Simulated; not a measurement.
# Preparing ScOF (P2_1/c) as a host crystal, part 3 of 4

Aim: the runs on the perfect crystal ScOF (P2_1/c) that a defect calculation needs first.

Plane-wave PAW DFT, LDA; relaxation of the host's cell and atoms; PAW set soft_1 (the session's first sound run).

So far. Step 3 (Dielectric tensors of the host): The principal values of the electronic dielectric tensor are 3.34, 3.98 and 4.07. The principal values of the static dielectric tensor are 8.42, 12.91 and 13.84.

## (6) Defect free supercell relaxed from its symmetric sites

This cell, the one that will hold the defects, is built from the relaxed host. Its coarser k-points can move the atoms a little, so it is relaxed from the symmetric sites, as the reference for the test of stability.

This step: plane-wave PAW DFT, LDA; relaxation of the defect-free supercell from its symmetric sites; PAW set soft_1.

Contents of pristine.symmetric/input.yaml:

```yaml
crystal:
  lattice:
    - [-0.8941653333, 5.0664242265, 5.0783432806]
    - [4.1972390309, 0.0, 5.0670198018]
    - [5.0914043642, 5.0664242265, -0.0113234788]
  atoms:
    - { symbol: Sc, position: [0.0332559776, 0.2549432623, 0.4375693687] }
    - { symbol: Sc, position: [0.5332559776, 0.7549432623, 0.9375693687] }
    - { symbol: Sc, position: [0.4375693687, 0.7742313914, 0.5332559776] }
    - { symbol: Sc, position: [0.9375693687, 0.2742313914, 0.0332559776] }
    - { symbol: Sc, position: [0.4667440224, 0.2450567377, 0.0624306313] }
    - { symbol: Sc, position: [0.9667440224, 0.7450567377, 0.5624306313] }
    - { symbol: Sc, position: [0.0624306313, 0.7257686086, 0.9667440224] }
    - { symbol: Sc, position: [0.5624306313, 0.2257686086, 0.4667440224] }
    - { symbol: O, position: [0.1065085447, 0.9053972912, 0.6397634692] }
    - { symbol: O, position: [0.6065085447, 0.4053972912, 0.1397634692] }
    - { symbol: O, position: [0.1397634692, 0.3483306949, 0.1065085447] }
    - { symbol: O, position: [0.6397634692, 0.8483306949, 0.6065085447] }
    - { symbol: O, position: [0.3934914553, 0.5946027088, 0.8602365308] }
    - { symbol: O, position: [0.8934914553, 0.0946027088, 0.3602365308] }
    - { symbol: O, position: [0.3602365308, 0.1516693051, 0.3934914553] }
    - { symbol: O, position: [0.8602365308, 0.6516693051, 0.8934914553] }
    - { symbol: F, position: [0.0201319247, 0.6372642387, 0.3055962867] }
    - { symbol: F, position: [0.5201319247, 0.1372642387, 0.8055962867] }
    - { symbol: F, position: [0.3055962867, 0.5370075499, 0.5201319247] }
    - { symbol: F, position: [0.8055962867, 0.0370075499, 0.0201319247] }
    - { symbol: F, position: [0.4798680753, 0.8627357613, 0.1944037133] }
    - { symbol: F, position: [0.9798680753, 0.3627357613, 0.6944037133] }
    - { symbol: F, position: [0.1944037133, 0.9629924501, 0.9798680753] }
    - { symbol: F, position: [0.6944037133, 0.4629924501, 0.4798680753] }
basis:
  ecutwfc: 420
  xc_grid: 2
hamiltonian:
  xc: lda
  pseudopotentials: { kind: paw, paw: { folder: soft_1 }, xc_functional: pbe }
kpoints:
  mp_grid: { grid: [1, 1, 1], shift: [0.25, 0.25, 0.25] }
scf:
  occupations: { method: fermi_dirac, width: 0.01 }
  max_iter: 80
output:
  forces: true
relax:
  f_tol: 0.01
  max_steps: 60
  escape_saddle: false
checkpoint:
  write: "../pristine.symmetric.run"
  compress: false
  write_wavefunctions: false
  write_every: 100000
```

Started as:

```
> dft run input.yaml --threads 4 --pin off --max-ram 15073MiB --backend cpu --events-out ev --progress --plain --runs-dir out
```

Numbers of over 12 decimals in the logs are rounded to 6 here.

The log of the run:

```text
[...]
Crystal: 24 atoms, lattice volume = 261.891 Å³
Basis set: ecut = 420 eV, 5067 PW (Γ), exchange–correlation on 100×90×100 points (8 copies of the dense FFT grid, shifted against one another)
Bands: 120, of which v1, the nominal top of the filled ones, is band 96 counted from 1 (95 counted from 0)
Symmetry: 4 space group operations
k-points: 1
[...]
SCF iter   1: F=—  HF=-27600.712346 eV  |F-HF|=—  |Δ(HF+E_count)|=         —  Δρ=3.44e-1  dr2=4.19e2  ethr=3.10e-3  ⟨swp⟩=6.0  Hψ=443  notcnv=0  defer=8
[...]
SCF iter  11: F=-27554.899084 eV  HF=-27554.899084 eV  |F-HF|=1.39e-7  |Δ(HF+E_count)|=   4.11e-7  Δρ=1.30e-5  dr2=4.61e-7  ethr=1.30e-9  ⟨swp⟩=4.0  Hψ=364  notcnv=0
SCF 1 converged in 11 iterations: F = -27554.899084 eV  dr2 = 4.61e-7
[...]
relax step   1: F+E_penalty+E_count = -27554.89908431 eV  Δ(F+E_penalty+E_count) = +0.000e0 eV  max|allowed force component| = 1.038e-1 eV/Å  Δτ_max = 0.0000 Å  (11 SCF iters, dr2 threshold 2.50e-6 eV, accepted)
[...]
relax step   2: F+E_penalty+E_count = -27554.90979279 eV  Δ(F+E_penalty+E_count) = -1.071e-2 eV  max|allowed force component| = 5.435e-2 eV/Å  Δτ_max = 0.0208 Å  (6 SCF iters, dr2 threshold 6.74e-7 eV, accepted)
relax step   3: F+E_penalty+E_count = -27554.92627894 eV  Δ(F+E_penalty+E_count) = -1.649e-2 eV  max|allowed force component| = 3.944e-2 eV/Å  Δτ_max = 0.0723 Å  (7 SCF iters, dr2 threshold 1.85e-7 eV, accepted)
relax step   4: F+E_penalty+E_count = -27554.92757516 eV  Δ(F+E_penalty+E_count) = -1.296e-3 eV  max|allowed force component| = 2.603e-2 eV/Å  Δτ_max = 0.0034 Å  (5 SCF iters, dr2 threshold 4.26e-7 eV, accepted)
relax step   5: F+E_penalty+E_count = -27554.92745704 eV  Δ(F+E_penalty+E_count) = +1.181e-4 eV  max|allowed force component| = 3.355e-2 eV/Å  Δτ_max = 0.0063 Å  (5 SCF iters, dr2 threshold 2.95e-7 eV, rejected (line search))
relax step   6: F+E_penalty+E_count = -27554.92757515 eV  Δ(F+E_penalty+E_count) = +1.299e-8 eV  max|allowed force component| = 2.605e-2 eV/Å  Δτ_max = 0.0000 Å  (6 SCF iters, accepted)
relax step   7: F+E_penalty+E_count = -27554.92745755 eV  Δ(F+E_penalty+E_count) = +1.176e-4 eV  max|allowed force component| = 3.357e-2 eV/Å  Δτ_max = 0.0064 Å  (5 SCF iters, dr2 threshold 2.96e-7 eV, rejected (line search))
SCF iter   1: F=—  HF=-27554.928320 eV  |F-HF|=—  |Δ(HF+E_count)|=         —  Δρ=6.05e-4  dr2=6.82e-4  ethr=3.08e-6  ⟨swp⟩=2.0  Hψ=214  notcnv=0  defer=18
[...]
SCF iter   6: F=-27554.928021 eV  HF=-27554.928021 eV  |F-HF|=1.46e-8  |Δ(HF+E_count)|=   1.75e-8  Δρ=3.86e-6  dr2=2.85e-8  ethr=5.21e-11  ⟨swp⟩=4.0  Hψ=345  notcnv=0
SCF 8 converged in 6 iterations: F = -27554.928021 eV  dr2 = 2.85e-8
relax step   8: F+E_penalty+E_count = -27554.92802146 eV  Δ(F+E_penalty+E_count) = -4.463e-4 eV  max|allowed force component| = 7.061e-3 eV/Å  Δτ_max = 0.0031 Å  (6 SCF iters, accepted)
SCF converged after 6 iterations
Free energy (F): -27554.928021 eV
[...]
Internal energy: -27554.928021 eV  (E = F + TS)
E sigma→0 (E₀):  -27554.928021 eV
Fermi energy:    9.754724 eV
[...]
--- Forces (eV/Å), atoms counted from 1 ---
  atom   1  Sc    -0.00455411     0.00229997     0.00330577
  atom   2  Sc    -0.00455411     0.00229997     0.00330577
  atom   3  Sc     0.00552228     0.00078767     0.00618430
  atom   4  Sc     0.00552228     0.00078767     0.00618430
  atom   5  Sc     0.00455411    -0.00229997    -0.00330577
  atom   6  Sc     0.00455411    -0.00229997    -0.00330577
  atom   7  Sc    -0.00552228    -0.00078767    -0.00618430
  atom   8  Sc    -0.00552228    -0.00078767    -0.00618430
  atom   9  O     -0.00189831     0.00706131    -0.00123558
  atom  10  O     -0.00189831     0.00706131    -0.00123558
  atom  11  O      0.00380591    -0.00601002     0.00080984
  atom  12  O      0.00380591    -0.00601002     0.00080984
  atom  13  O      0.00189831    -0.00706131     0.00123558
  atom  14  O      0.00189831    -0.00706131     0.00123558
  atom  15  O     -0.00380591     0.00601002    -0.00080984
  atom  16  O     -0.00380591     0.00601002    -0.00080984
  atom  17  F      0.00008987    -0.00265459     0.00333236
  atom  18  F      0.00008987    -0.00265459     0.00333236
  atom  19  F      0.00219337     0.00278136     0.00109185
  atom  20  F      0.00219337     0.00278136     0.00109185
  atom  21  F     -0.00008987     0.00265459    -0.00333236
  atom  22  F     -0.00008987     0.00265459    -0.00333236
  atom  23  F     -0.00219337    -0.00278136    -0.00109185
  atom  24  F     -0.00219337    -0.00278136    -0.00109185
  max |Σ_I F_I| component: 1.73e-18 eV/Å
--- Relaxed structure (8 steps of the walk, 6 accepted, 0 SCFs on fresh bases) ---
  F+E_penalty+E_count = -27554.92802146 eV   max|allowed force component| = 7.061e-3 eV/Å
  atoms:
    - { symbol: Sc, position: [0.032988, 0.254471, 0.437513] }
    - { symbol: Sc, position: [0.532988, 0.754471, 0.937513] }
    - { symbol: Sc, position: [0.436793, 0.775237, 0.532998] }
    - { symbol: Sc, position: [0.936793, 0.275237, 0.032998] }
    - { symbol: Sc, position: [0.467012, 0.245529, 0.062487] }
    - { symbol: Sc, position: [0.967012, 0.745529, 0.562487] }
    - { symbol: Sc, position: [0.063207, 0.724763, 0.967002] }
    - { symbol: Sc, position: [0.563207, 0.224763, 0.467002] }
    - { symbol: O, position: [0.105649, 0.906707, 0.639959] }
    - { symbol: O, position: [0.605649, 0.406707, 0.139959] }
    - { symbol: O, position: [0.138924, 0.349075, 0.106758] }
    - { symbol: O, position: [0.638924, 0.849075, 0.606758] }
    - { symbol: O, position: [0.394351, 0.593293, 0.860041] }
    - { symbol: O, position: [0.894351, 0.093293, 0.360041] }
    - { symbol: O, position: [0.361076, 0.150925, 0.393242] }
    - { symbol: O, position: [0.861076, 0.650925, 0.893242] }
    - { symbol: F, position: [0.034115, 0.634688, 0.303929] }
    - { symbol: F, position: [0.534115, 0.134688, 0.803929] }
    - { symbol: F, position: [0.303006, 0.527037, 0.534354] }
    - { symbol: F, position: [0.803006, 0.027037, 0.034354] }
    - { symbol: F, position: [0.465885, 0.865312, 0.196071] }
    - { symbol: F, position: [0.965885, 0.365312, 0.696071] }
    - { symbol: F, position: [0.196994, 0.972963, 0.965646] }
    - { symbol: F, position: [0.696994, 0.472963, 0.465646] }
```

The job ended after 6.3 s (4 threads of Intel Xeon Platinum 8175M at 2.50GHz (Skylake/Cascade Lake), shared host; peak memory 0.56 GiB; 20 s of CPU time).

The steps of the relaxation:

```csv
step,energy less that of the first step (eV),largest force component (eV/Å)
1,0.0000,0.1038
2,-0.0107,0.0544
3,-0.0272,0.0394
4,-0.0285,0.0260
5,-0.0284,0.0336
6,-0.0285,0.0260
7,-0.0284,0.0336
8,-0.0289,0.0071
```

Relaxation steps 5, 7 were tried and not accepted.

Forces are held to the 4 operations that the run works with; a distortion that breaks them can't arise in this run.

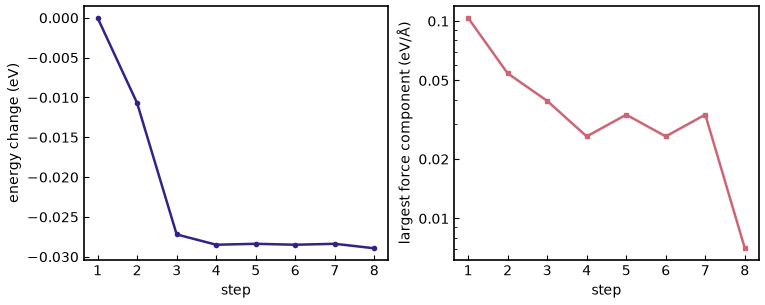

Energy and largest force along the relaxation.

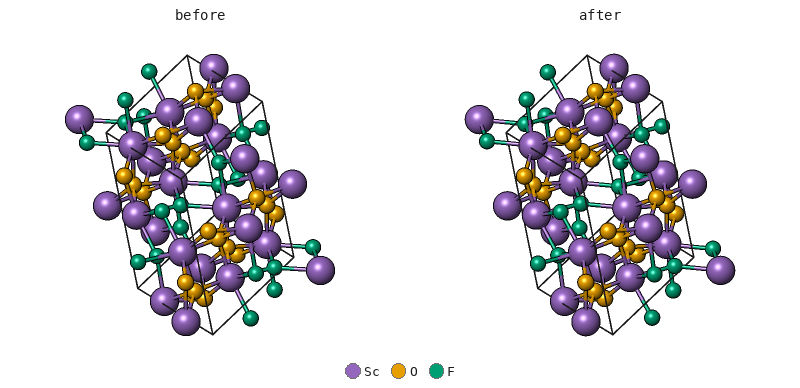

Before and after, at one scale.

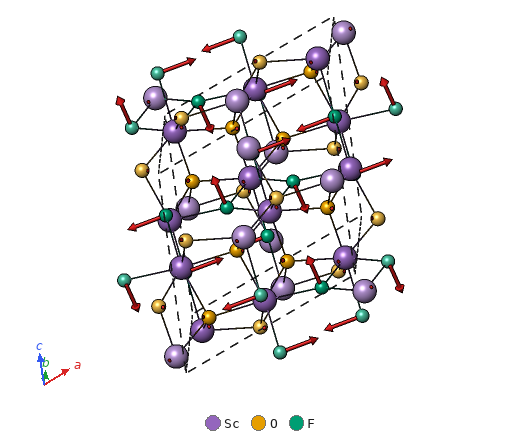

Displacements in the relaxation, exaggerated; the longest in the cell stands for 0.09 Å. Some periodic images of atoms are drawn too.

The atoms that moved most (Å):

```csv
atom,dx,dy,dz,length
F23,-0.033,-0.059,0.064,0.093
F19,0.033,0.059,-0.064,0.093
F24,-0.033,-0.059,0.064,0.093
F20,0.033,0.059,-0.064,0.093
F22,0.032,-0.062,-0.058,0.091
F17,-0.032,0.062,0.058,0.091
F18,-0.032,0.062,0.058,0.091
F21,0.032,-0.062,-0.058,0.091
```

Final coordinates:

```xyz
24
Lattice="-0.8942 5.0664 5.0783 4.1972 0.0000 5.0670 5.0914 5.0664 -0.0113" Properties=species:S:1:pos:R:3 pbc="T T T"
Sc    3.2661    2.3838    1.4520
Sc    7.4634    7.4502    6.5190
Sc    5.5770    4.9134    6.1403
Sc    0.4856    4.9134    6.1516
Sc    0.9311    2.6827    3.6150
Sc    5.1283    7.7491    8.6821
Sc    7.9089    5.2195    3.9824
Sc    2.8175    5.2195    3.9938
O     6.9695    3.7776    5.1236
O     1.8781    3.7776    5.1349
O     1.8845    1.2447    2.4731
O     6.0817    6.3112    7.5401
O     6.5164    6.3553    4.9991
O     1.4250    6.3553    5.0105
O     2.3128    3.8217    2.5940
O     6.5100    8.8881    7.6610
F     4.1809    1.7127    3.3858
F     4.1809    6.7791    3.3858
F     4.6618    4.2424    4.2032
F    -0.4296    4.2424    4.2145
F     4.2136    3.3537    6.7483
F     4.2136    8.4202    6.7483
F     8.8241    5.8904    5.9195
F     3.7327    5.8904    5.9308
```

The relaxation ends 1.2 meV an atom lower, with a largest force component of 0.0071 eV/Å.

[end of part 3 of 4]

[Logs are printed without paths, hosts, clocks, repeated set-up lines and the standing remarks that a program may print on its own settings, such as how far it seeks lower states.]

[Hosts, paths, dates, database ids (printed as entryN), source tags and the programs' standing remarks are cut or masked in the printed files.]

[Runs of the host that timed out are not shown.]

[For some hosts the program warned that the k-mesh of the response run may be too coarse for force constants and the static dielectric constant; such warnings are not always shown.]
